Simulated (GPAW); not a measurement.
# Ga2O3: convergence and level of theory in optics, part 2 of 2

Settings are changed, step by step, from a base run on Ga2O3.

GPAW 26.7.0; DFT, PBE, plane-wave PAW (GPAW data sets), scalar-relativistic, RPA, optical limit.

So far. Step 6 (Scissors of 3 eV): ε∞ goes from 3.78 to 3.07, at about the same cost with the bands' step included (this step alone took 3.2 min, against 3.3 min). Step 7 (ALDA kernel): ε∞ goes from 3.78 to 3.81, at about the same cost with the bands' step included (this step alone took 3.8 min, against 3.3 min).

### 8. ALDA kernel with scissors of 0.5 eV (continued)

Level of this step: DFT, PBE, plane-wave PAW (GPAW data sets), scalar-relativistic, linear-response TDDFT with the ALDA kernel, optical limit (GPAW).

The runs together, line E ∥ x. Table of Im ε, E ∥ x by photon energy; read off at these points:

| photon energy (eV) | base run | ALDA kernel with scissors of 0.5 eV |
| --- | --- | --- |
| 0.00 | 0 | 0 |
| 0.50 | 0.00678 | 0.00509 |
| 1.00 | 0.0147 | 0.0108 |
| 1.50 | 0.0261 | 0.0180 |
| 2.00 | 0.0493 | 0.0289 |
| 2.50 | 0.185 | 0.0517 |
| 3.00 | 0.466 | 0.187 |
| 3.50 | 1.19 | 0.469 |
| 3.89 | 1.33 | 1.02 |
| 4.00 | 1.22 | 1.19 |
| 4.50 | 1.08 | 1.22 |
| 5.00 | 1.63 | 1.08 |
| 5.12 | 1.70 | 1.07 |
| 5.50 | 1.44 | 1.64 |
| 6.00 | 1.71 | 1.43 |
| 6.50 | 2.05 | 1.71 |
| 6.93 | 2.79 | 1.94 |
| 7.00 | 2.73 | 2.05 |
| 7.44 | 2.95 | 2.78 |
| 7.50 | 2.89 | 2.73 |
| 8.00 | 2.71 | 2.88 |
| 8.50 | 3.15 | 2.75 |
| 8.89 | 3.30 | 3.26 |
| 9.00 | 3.25 | 3.22 |
| 9.50 | 3.23 | 3.38 |
| 9.82 | 3.18 | 3.44 |
| 10.00 | 3.14 | 3.38 |
| 10.50 | 3.04 | 3.25 |
| 11.00 | 2.82 | 3.14 |
| 11.50 | 2.60 | 2.91 |
| 12.00 | 2.41 | 2.65 |
| 12.50 | 2.57 | 2.51 |
| 13.00 | 2.53 | 2.68 |
| 13.50 | 2.55 | 2.66 |

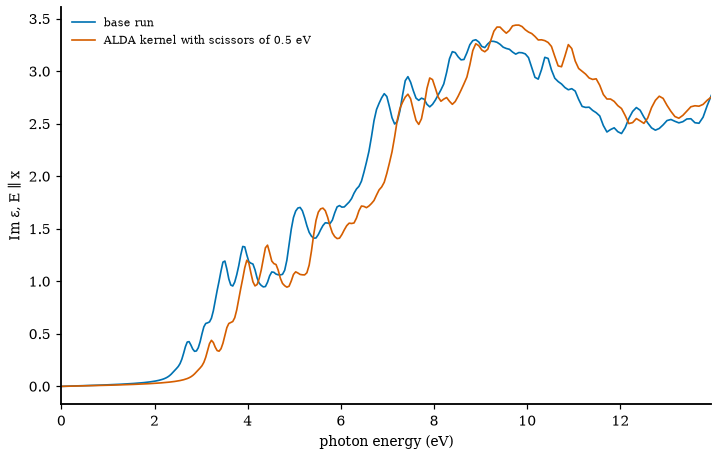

Im ε, E ∥ x, plotted against photon energy.

ε∞ goes from 3.78 to 3.65, at about the same cost with the bands' step included (this step alone took 3.8 min, against 3.3 min). Kernel and scissors change together here, so their effects are mixed.

### 9. ALDA kernel with scissors of 1 eV

df.py

```python
from gpaw.response.df import DielectricFunction

df = DielectricFunction('full.gpw', frequencies={'type': 'nonlinear', 'domega0': 0.03, 'omega2': 8},
                        ecut=50,
                        eta=0.12,
                        nbands=63,
                        eshift=1,
                        txt='df.txt')
for direction in ['x', 'y', 'z']:
    df.get_dielectric_function(xc='ALDA', direction=direction, filename=f'df_{direction}.csv')
```

Launch:

```
> OMP_NUM_THREADS=1 python df.py
```

Numbers of over 12 decimals in the logs are rounded to 6 here.

Log:

```text
Using integrator: PointIntegrator
NonLinearFrequencyDescriptor(from 0.000 to 45.517 eV, 453 points)
Nonperiodic BCs:  [False False False]
Using integrator: PointIntegrator
NonLinearFrequencyDescriptor(from 0.000 to 45.517 eV, 453 points)
Nonperiodic BCs:  [False False False]

Calculating chi0 body with:
    Ground state adapter containing:
    Number of spins: 1
    Number of kpoints: 405
    Number of irreducible kpoints: 115
    Number of completely occupied states: 24
    Number of partially occupied states: 24

    Linear response parametrization:
    q_c: [0.0, 0.0, 0.0]
[...]
Calculating chi0 optical extensions with:
    Ground state adapter containing:
    Number of spins: 1
    Number of kpoints: 405
    Number of irreducible kpoints: 115
    Number of completely occupied states: 24
    Number of partially occupied states: 24

    Linear response parametrization:
    Number of frequency points: 453
    Planewave cutoff: 50.0
    Number of bands: 63
    Number of planewaves: 83
    Broadening (eta): 0.12
Integrating chi0 head and wings.

Symmetries of q_c:
    Direct symmetries (Uq -> q): 4
    Indirect symmetries (TUq -> q): 0
In total 4 allowed symmetries.

115 groups of equivalent kpoints. 71.604938% reduction.

Integral kind: spectral function wings
```

Run time: 4 min. Hardware: 1 thread of Arm Neoverse V1, shared host; peak memory 0.88 GiB.

Read-outs, printed or worked out from the files:

| Item | Value |
| --- | --- |
| electronic dielectric constant ε∞, mean over x, y and z (by symmetry where fewer were run) | 3.517 |

The runs together, line E ∥ x. Table of Im ε, E ∥ x by photon energy; read off at these points:

| photon energy (eV) | base run | ALDA kernel with scissors of 1 eV |
| --- | --- | --- |
| 0.0 | 0 | 0 |
| 1.0 | 0.0147 | 0.00828 |
| 2.0 | 0.0493 | 0.0202 |
| 3.0 | 0.466 | 0.0533 |
| 4.0 | 1.22 | 0.470 |
| 5.0 | 1.63 | 1.22 |
| 5.1 | 1.70 | 1.16 |
| 6.0 | 1.71 | 1.63 |
| 7.0 | 2.73 | 1.71 |
| 7.4 | 2.92 | 1.92 |
| 8.0 | 2.71 | 2.72 |
| 9.0 | 3.25 | 2.75 |
| 10.0 | 3.14 | 3.39 |
| 10.3 | 3.01 | 3.44 |
| 11.0 | 2.82 | 3.25 |
| 12.0 | 2.41 | 2.92 |
| 13.0 | 2.53 | 2.51 |

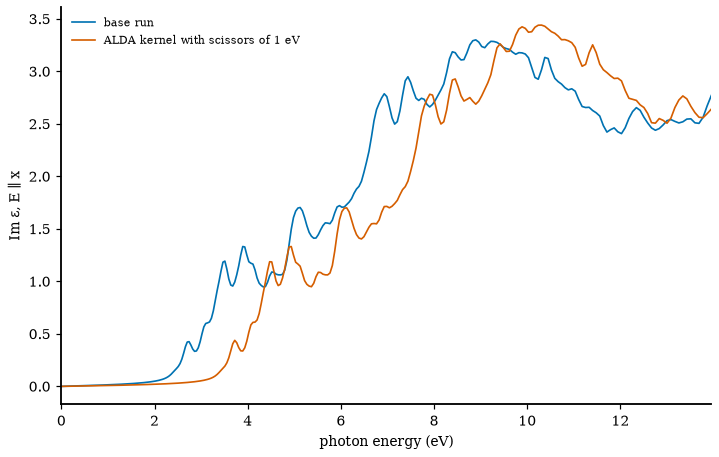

Im ε, E ∥ x, plotted against photon energy.

ε∞ goes from 3.78 to 3.52, at about the same cost with the bands' step included (this step alone took 4 min, against 3.3 min). Kernel and scissors change together here, so their effects are mixed.

### 10. Cost and result

Times include the step that made the bands; memory is that of the last step alone.

Times are for 1 thread of Arm Neoverse V1, shared host. The series side by side:

| no. | run | electronic dielectric constant ε∞, mean over x, y and z (by symmetry where fewer were run) | time | memory (GiB) |
| --- | --- | --- | --- | --- |
| 1 | dielectric function, RPA | 3.775 | 20 min | 0.43 |
| 2 | scissors of 2 eV | 3.256 | 20 min | 0.43 |
| 3 | scissors of 3 eV | 3.072 | 20 min | 0.43 |
| 4 | ALDA kernel | 3.813 | 21 min | 0.88 |
| 5 | ALDA kernel with scissors of 0.5 eV | 3.655 | 21 min | 0.88 |
| 6 | ALDA kernel with scissors of 1 eV | 3.517 | 21 min | 0.88 |

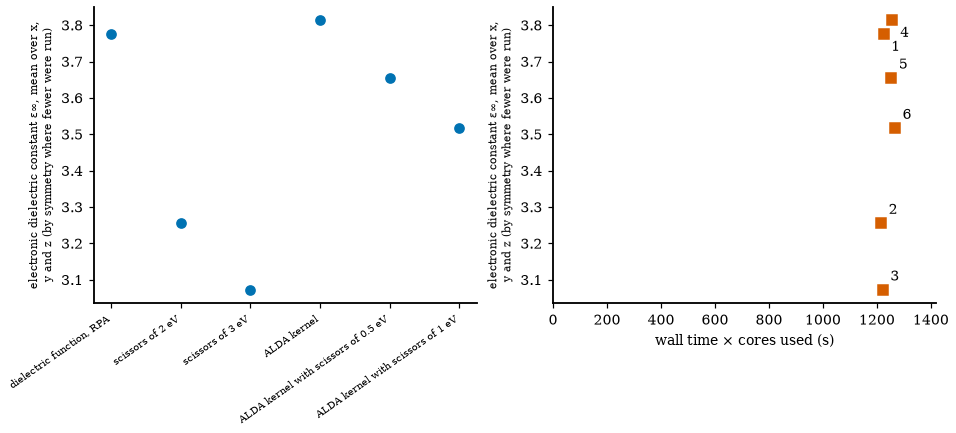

The series as plots; the last panel sets the first result against cost, with the runs numbered as in the table.

### 11. Results

```yaml
electronic_dielectric_constant_eps_infinity_mean_over_x_y_and_z_by_symmetry_where_fewer_were_run_rpa: 3.78
```

**Reading.** ε∞ moves most in “scissors of 3 eV” (-19 %), “scissors of 2 eV” (-14 %) and “ALDA kernel with scissors of 1 eV” (-7 %). On the mesh the gap is 2.42 eV and the least direct gap 2.45 eV. Across the runs of step 10 the electronic dielectric constant ε∞, mean over x, y and z (by symmetry where fewer were run) runs from 3.07 (scissors of 3 eV) to 3.81 (ALDA kernel). In the base spectrum excitons and phonon-assisted transitions are missing; PBE gaps are as a rule too small, which pulls the onset down and ε∞ up. In this version of GPAW the matrix elements of the optical limit are incomplete, which can lower ε − 1 by up to a tenth where first-row anions or d states rule, and shift it by more in d metals. In the base run the sum runs over mesh points 0.24 Å⁻¹ apart with no interpolation, so peaks are partly noise of the mesh and static values carry its error.

[Machine, clock and banner lines and Python warnings are left out of the logs.]

[Logs are printed without paths, hosts, clocks, repeated set-up lines and the standing remarks that a program may print on its own settings, such as how far it seeks lower states.]

[Hosts, paths, dates, database ids (printed as entryN), source tags and the programs' standing remarks are cut or masked in the printed files.]
